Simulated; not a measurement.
**Single-point calculation of Pt**

Pt (2 atoms in the cell), computed with DFT LDA, scalar-relativistic, plane waves, PAW, no spin polarisation.

The structure derives from a Materials Project entry. It belongs to a series of runs on one base structure; here: band edges of the strained film's bulk.

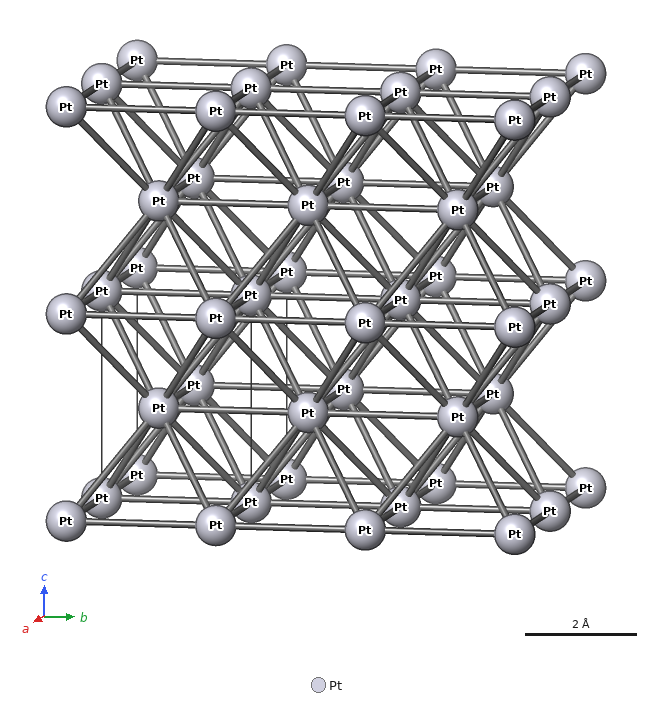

Figure 1. The input geometry (ball-and-stick view of the reduced cell, repeated 2 × 3 × 2, seen slightly off an axis).

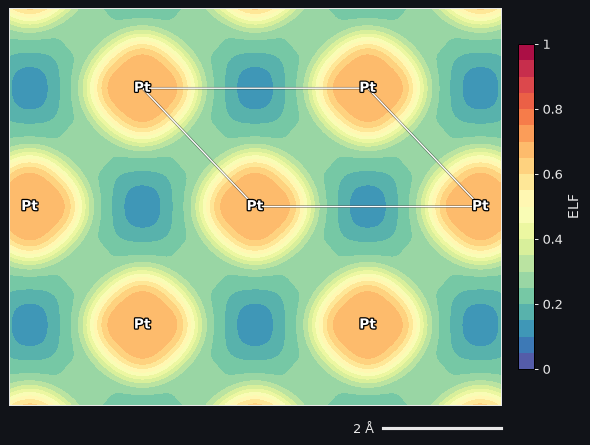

Figure 2. Electron localisation function on the (010) plane of the calculation cell. Pt–Pt (2.76 Å): the ELF is about 0.30 at the midpoint (no shared electron pair). The strong features right at Pt lie inside the PAW spheres (semicore, d or f shells) and say nothing about bonding. The fields are those of the smooth PAW valence density.

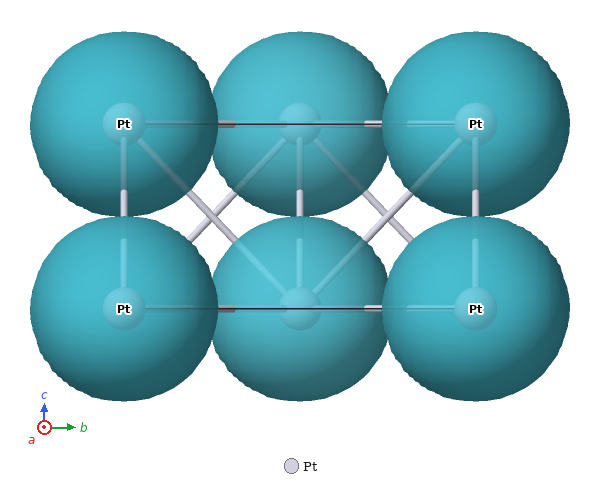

Figure 3. Isosurface of the valence electron density at 0.8 e/Å³ (cyan), seen along the a axis. Sticks mark near contacts. The outline is the calculation cell. At this value the density breaks into separate islands; it holds about 80 % of the electrons treated as valence (semicore included). It is pinched off along the Pt–Pt (2.70 Å) and Pt–Pt (2.76 Å) contacts. On the grid the lowest density along these lines, outside the cores, is 0.43 e/Å³ (Pt–Pt, 2.70 Å) and 0.39 e/Å³ (Pt–Pt, 2.76 Å).

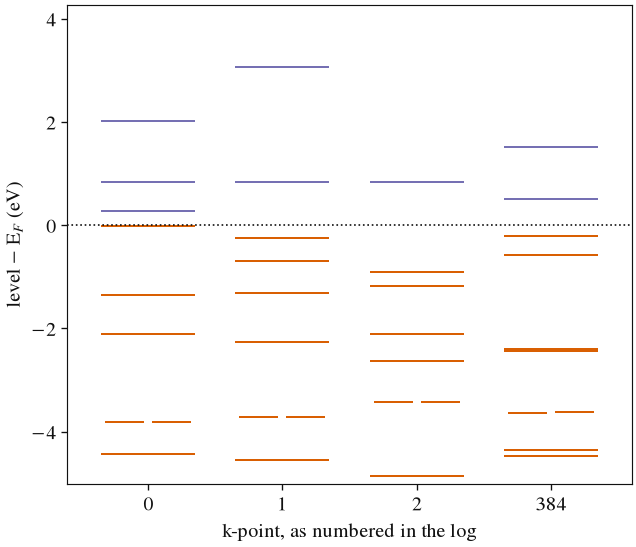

Figure 4. Kohn–Sham levels near the Fermi level (dotted) at the few k-points that the log prints; levels within 0.02 eV of each other stand side by side. The system is metallic on the full mesh.

These pictures come from the run below.

### Input file
```yaml
crystal:
  lattice:
    - [3.8122320042, 0.0, 0.0004458042]
    - [0.0, 3.8122320303, 0.0]
    - [-1.9058824791, 0.0, 2.0013463166]
  atoms:
    - { symbol: Pt, position: [0.0, 0.0, 0.0] }
    - { symbol: Pt, position: [0.5, 0.5, 0.0] }
basis:
  ecutwfc: 420
kpoints:
  mp_grid: { grid: [9, 9, 17] }
hamiltonian:
  xc: lda
scf:
  occupations: { method: gaussian, width: 0.1 }
output:
  forces: true
  stress: true
  eigenvalues: true
  write_density: true
  write_potential: true
  elf: true
  volumetric_format: npy
```

Command:
```bash
dft run input.yaml --threads 4 --pin off --max-ram 8192MiB --backend cpu --events-out ev --progress --plain --runs-dir out
```

### What the program printed
```
Engine: dft, x86_64-unknown-linux-gnu
Pseudopotentials: kind: paw
Pseudopotential: Pt, paw, valence charge 18, recommended cutoff 420 eV (normal), Pt.paw
Functional definition: SPW92
  exchange = slater_x
  correlation = pw_c
Crystal: 2 atoms, lattice volume = 29.089 Å³
Basis set: ecut = 420 eV, 565 PW (Γ)
Bands: 22, of which v1, the nominal top of the filled ones, is band 18 counted from 1 (17 counted from 0)
Symmetry: 8 space group operations
Space group: C2/m (ITA 12), of the structure as read, at distance tolerance 3.1e-5 Å
k-points: 385 of 1377
Non-local potential: Pt, projectors of the file, l = 0: 3, l = 1: 2, l = 2: 2, l = 3: 1
PAW form: soft (Blöchl's): semilocal exchange-correlation on the pseudo side does not see the compensation charge
PAW frozen core: Pt, regenerated for the run's functional, and the local potential with it (the file was generated under x = pbe(κ = 0.804, μ = 0.2195149727645171), c = pbe(β = 0.06672455060314922))
PAW one-centre angular grid: Pt, 590 points (default); XC on 64 Gauss nodes
Initial density: superposition of atomic densities (neutral atoms: chi_scale 0, normalization atom), corrected by the library's trained network
Initial wavefunctions: pseudopotential atomic-orbital guess
Functional: x = slater, c = lda
SCF iter   1: F=—  HF=-24489.959487 eV  |F-HF|=—  |Δ(HF+E_count)|=         —  Δρ=6.82e-3  dr2=5.28e-3  ethr=1.77e-3  ⟨swp⟩=5.0  Hψ=33825  notcnv=0
preconditioner: auto → Kerker (q_TF=auto, 2.827 Å⁻¹)  [metal: Δε(μ)=0.002 eV  Ē_g=9.713 eV  σ=0.100 eV  W_gap=0.01  n_scr=14 (ndim 8)  ℏωp=30.8 eV  f_vac=0.000  D(μ)=3.44/eV (n_scr^D=44)]
SCF iter   2: F=—  HF=-24489.959734 eV  |F-HF|=—  |Δ(HF+E_count)|=   2.47e-4  Δρ=3.57e-3  dr2=1.29e-3  ethr=1.47e-5  ⟨swp⟩=2.0  Hψ=14284  notcnv=0
SCF iter   3: F=—  HF=-24489.959414 eV  |F-HF|=—  |Δ(HF+E_count)|=   3.20e-4  Δρ=2.52e-4  dr2=4.39e-6  ethr=3.59e-6  ⟨swp⟩=2.0  Hψ=11855  notcnv=0
SCF iter   4: F=—  HF=-24489.959414 eV  |F-HF|=—  |Δ(HF+E_count)|=   4.09e-8  Δρ=3.70e-5  dr2=1.15e-7  ethr=1.22e-8  ⟨swp⟩=2.1  Hψ=14093  notcnv=0
iter 5 did not close the SCF: its close was put off for the readings that it lacked (scf_convergence_deferred on its scf_iter line)
SCF iter   5: F=-24489.959414 eV  HF=-24489.959414 eV  |F-HF|=3.60e-10  |Δ(HF+E_count)|=   2.47e-8  Δρ=6.39e-6  dr2=5.49e-9  ethr=3.20e-10  ⟨swp⟩=1.6  Hψ=10945  notcnv=0
SCF iter   6: F=-24489.959414 eV  HF=-24489.959414 eV  |F-HF|=1.09e-11  |Δ(HF+E_count)|=  7.31e-10  Δρ=1.02e-6  dr2=8.97e-11  ethr=1.52e-11  ⟨swp⟩=4.5  Hψ=45446  notcnv=0
SCF 1 converged in 6 iterations: F = -24489.959414 eV  dr2 = 8.97e-11
  greatest PAW one-centre occupation: 1.000 electrons in one spin orbital (limit 2), on the Pt atom at site 1 (counted from 0), in its partial waves of l = 0
SCF converged after 6 iterations
Free energy (F): -24489.959414 eV
Harris-Foulkes:  -24489.959414 eV  (|F-HF|=1.09e-11)
Internal energy: -24489.942185 eV  (E = F + TS)
E sigma→0 (E₀):  -24489.950799 eV
Entropy (-TS):   -0.017230 eV (-8.615 meV/atom)
Fermi energy:    24.174746 eV
--- Per-component energies (eV) ---
  E_band       = -235.928669
  E_kinetic    = 1280.049870
  E_local      = -2841.227538  (includes V_loc(G=0)·N_el)
  E_nonlocal   = 413.802513
  E_hartree    = 1054.479982
  E_xc         = -522.341922
  E_vxc        = -607.517746  (∫ρ·V_xc dr)
  E_paw        = -18355.506933  (= ΣΔE_a)
  E_vpaw       = -589.995983  (= ΣTr[D̂ρ^β])
  E_aug_tail   = 0.000324  (compensation charges beyond the density's cutoff)
  E_ewald      = -5520.126219
  E_core_change = 0.927739  (= ΣΔE_core)
  E_smearing   = -0.017230  (= −TS)
  E_closure    = -0.000000  (closes the sum)
  Σ components = -24489.959414   (vs F -24489.959414, Δ=0.00e0)
--- Forces (eV/Å), atoms counted from 1 ---
  atom   1  Pt     0.00000000    -0.00000000     0.00000000
  atom   2  Pt     0.00000000    -0.00000000     0.00000000
  max |Σ_I F_I| component: 8.84e-29 eV/Å
--- Stress (GPa, compression-positive) ---
        7.653424      -0.000000       0.015025
       -0.000000       7.398602       0.000000
        0.015025       0.000000      -0.009699
  P = ⅓ Tr σ = 5.0141 GPa (50.141 kbar)
--- Band table (eV; the first three rows and the last of 385) ---
  k-point 0: bands = ["-74.5802", "-74.5236", "-28.9631", "-28.6902", "-28.6415", "-28.4573", "-28.4368", "-28.4321", "13.4757", "16.6910", "17.1586", "19.7348", "20.3517", "20.3564", "22.0627", "22.8221", "24.1653", "24.4467", "25.0046", "26.1900", "33.8337", "35.1734"]
  k-point 1: bands = ["-74.5786", "-74.5236", "-28.9542", "-28.6994", "-28.6419", "-28.4748", "-28.4427", "-28.4380", "13.6573", "16.8204", "17.2842", "19.6236", "20.4523", "20.4570", "21.9192", "22.8663", "23.4749", "23.9176", "25.0049", "27.2478", "33.3004", "35.3955"]
  k-point 2: bands = ["-74.5741", "-74.5236", "-28.9286", "-28.7257", "-28.6427", "-28.5247", "-28.4596", "-28.4549", "14.1853", "17.1799", "17.6583", "19.3177", "20.7507", "20.7554", "21.5343", "22.0708", "22.9947", "23.2660", "25.0057", "28.8979", "32.6261", "34.9151"]
  k-point 384: bands = ["-74.5428", "-74.5397", "-28.9603", "-28.9426", "-28.5763", "-28.5558", "-28.5021", "-28.4860", "16.5373", "16.7487", "19.6940", "19.8274", "20.5375", "20.5497", "21.7437", "21.7670", "23.5946", "23.9651", "24.6851", "25.6966", "30.9235", "32.0939"]
```

### Results in brief

```tsv
quantity	value
outcome	converged
space group (tolerance 0.01 Å)	I4/mmm (139)
electrons treated	36
free energy	−24489.9594 eV
Fermi energy	24.175 eV
gap on the k-point mesh	none (metallic)
pressure	5.01 GPa
largest force (length of the vector)	under 0.001 eV/Å
hardware	4 threads of Intel Xeon @ 2.50GHz (Skylake/Cascade Lake), 192 GiB of memory available, shared host
wall time	6 s (CPU time 21 s)
peak memory	0.53 GiB
```

### Remarks

Spin–orbit coupling is left out, which matters for Pt.
